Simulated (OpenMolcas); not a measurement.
# Multiconfigurational calculation for Ti³⁺

Ti³⁺, among 6 point charges of −1.1 e at 2.14 Å, tetragonal octahedron (D4h), axial distortion 1.15, whose field is part of the energies. Computed at this level: state-averaged SS-CASPT2, IPEA shift 0.25, imaginary shift 0.1 hartree, closed shells 3s 3p correlated, active space 1 electron in the shell 3d, basis ANO-RCC-VDZP, DKH2 scalar Hamiltonian, spin-orbit coupling by RASSI with atomic mean-field integrals (OpenMolcas).

**Key numbers**

| quantity | value |
| --- | --- |
| outcome | converged |
| energy of the lowest spin-free term | −855.97958 hartree |
| energy of the lowest spin-orbit level | −855.98001 hartree |
| CASPT2 correlation energy | −0.2083 hartree |
| largest spread among components of a term | 0.0 cm⁻¹ |
| lowest reference weight | 0.961 |
| hardware | 1 thread of Arm Neoverse V2, 24 GiB of memory available, shared host |

**Remarks**

Limits: point charges lack covalency, field too small at true ligand charges.

**Input file**
```
&GATEWAY
Coord
1

Ti 0.0 0.0 0.0
Basis=ANO-RCC-VDZP
Group=XYZ
NoMove
AngMom=0.0 0.0 0.0
AMFI
XField
3 Angstrom 0
2.140000 0.000000 0.000000 -1.100000
0.000000 2.140000 0.000000 -1.100000
0.000000 0.000000 2.461000 -1.100000
&SEWARD
&RASSCF
FileOrb=start.orb
Symmetry=1
Spin=2
nActEl=1 0 0
Inactive=3 6
Ras2=5 0
CIRoot=5 5 1
SDav=5
CIMx=300
Iter=120 100
PrWF=0.3
OrbListing=Nothing
MaxOrb=0
>>> COPY $Project.JobIph JOB001
&RASSI
NrOfJobIphs=1 5
1 2 3 4 5
IphNames
JOB001
EJob
SpinOrbit
DIPRint=1.0
SOCoupling=1000.0
Subsets=2
Property=9
'ANGMOM' 1 'ANGMOM' 2 'ANGMOM' 3 'MLTPL  1' 1 'MLTPL  1' 2 'MLTPL  1' 3
'AMFI' 1 'AMFI' 2 'AMFI' 3
SOProperty=3
'ANGMOM' 1 'ANGMOM' 2 'ANGMOM' 3
>>> COPY JOB001 $Project.JobIph
&CASPT2
Multistate=5 1 2 3 4 5
NoMult
Frozen=2 3
IPEA=0.25
Imaginary=0.1
MaxIter=60
WThr=0.0 0.3 0.05
PrWF=0.5
NoMix
```

The file start.orb holds starting orbitals from an earlier step. A driver script formed the levels outside the program, from RASSI's spin-orbit matrix and the CASPT2 energies (for multi-state variants, the effective Hamiltonian), averaged over the components of each term or state. The log and the time are those of the CASPT2 step.

Command:
```bash
OMP_NUM_THREADS=1 MOLCAS_MEM=1689 MOLCAS_PROJECT=a pymolcas a.inp > a.log  # once for each step of the input, in one work folder
```

**The program's output (extracts)**
```
--- CASPT2 ---
Orbital specifications:
      -----------------------

      Symmetry species                           1   2
                                                ag  au
      Frozen orbitals                            2   3
      Inactive orbitals                          1   3
      Active orbitals                            5   0
      Secondary orbitals                         7  13
      Deleted orbitals                           0   0
      Number of basis functions                 15  19
Type of calculation                        SS-CASPT2
      Fock operator                              state-specific
      IPEA shift                                 0.25
      Real shift                                 0.00
      Imaginary shift                            0.10
      The input orbitals will be transformed to quasi-canonical
Reference energy:        -855.7712803287
      E2 (Non-variational):      -0.2082101105
      Shift correction:          -0.0000856234
      E2 (Variational):          -0.2082957339
      Total energy:            -855.9795760626
      Residual norm:              0.0000007842
      Reference weight:           0.96090
      Contributions to the CASPT2 correlation energy
      Active & Virtual Only:          0.0000000000
      One Inactive Excited:          -0.0397571735
      Two Inactive Excited:          -0.1684529370
Reference energy:        -855.7712803287
      E2 (Non-variational):      -0.2082101105
      Shift correction:          -0.0000856234
      E2 (Variational):          -0.2082957339
      Total energy:            -855.9795760626
      Residual norm:              0.0000007842
      Reference weight:           0.96090
      Contributions to the CASPT2 correlation energy
      Active & Virtual Only:          0.0000000000
      One Inactive Excited:          -0.0397571735
      Two Inactive Excited:          -0.1684529370
::    CASPT2 Root  1     Total energy:   -855.97957606
::    CASPT2 Root  2     Total energy:   -855.97957606
::    CASPT2 Root  3     Total energy:   -855.97246298
::    CASPT2 Root  4     Total energy:   -855.97268486
::    CASPT2 Root  5     Total energy:   -855.95881268
```

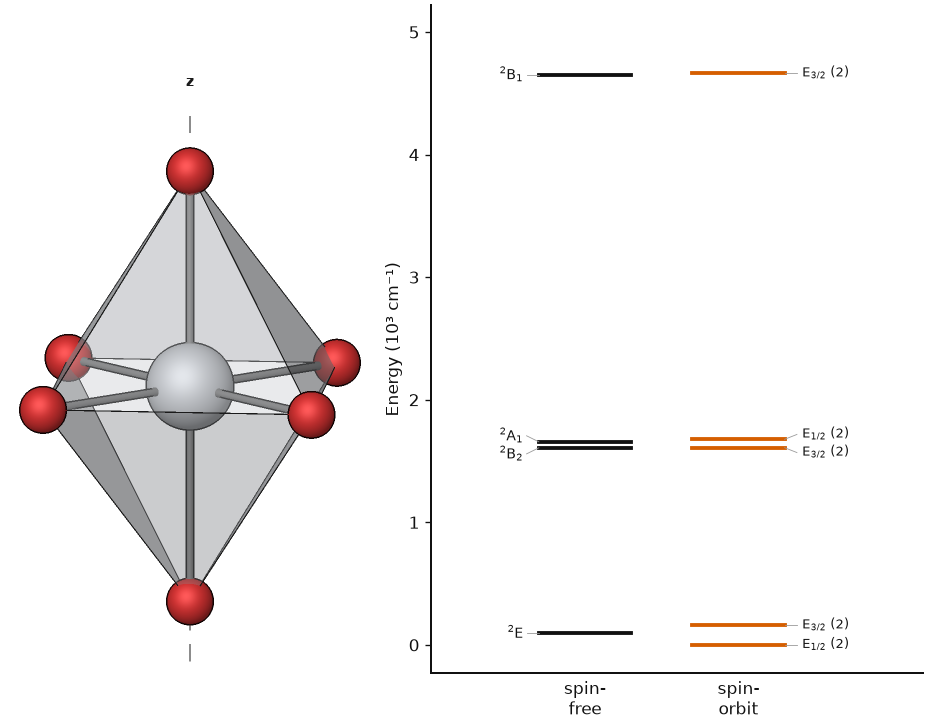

Figure 1. Ti³⁺ (3d) among 6 point charges of −1.1 e at 2.14 Å, arranged as: tetragonal octahedron (D4h), axial distortion 1.15, with its levels. Labels give the representation in O, Td, D4 or D3 as the site allows (double group for half-integer spin) where it could be assigned and, in brackets, the degeneracy; spin-free states, where drawn, share the zero of the spin-orbit levels. The ground level is E₁/₂, a Kramers doublet, 100 % from states of spin multiplicity 2. Its principal g values are 0.02, 0.52 and 0.52, easy-plane. The next level lies at 159 cm⁻¹ (E₃/₂). The lowest spin-free state is ²E, from the free-ion D term; of the same spin there follow at 1,510 cm⁻¹ (²B₂), 1,560 cm⁻¹ (²A₁) and 4,560 cm⁻¹ (²B₁) above it.

The OpenMolcas run behind this took 0.41 s of wall time on one thread of Arm Neoverse V2. The machine was shared with other jobs.
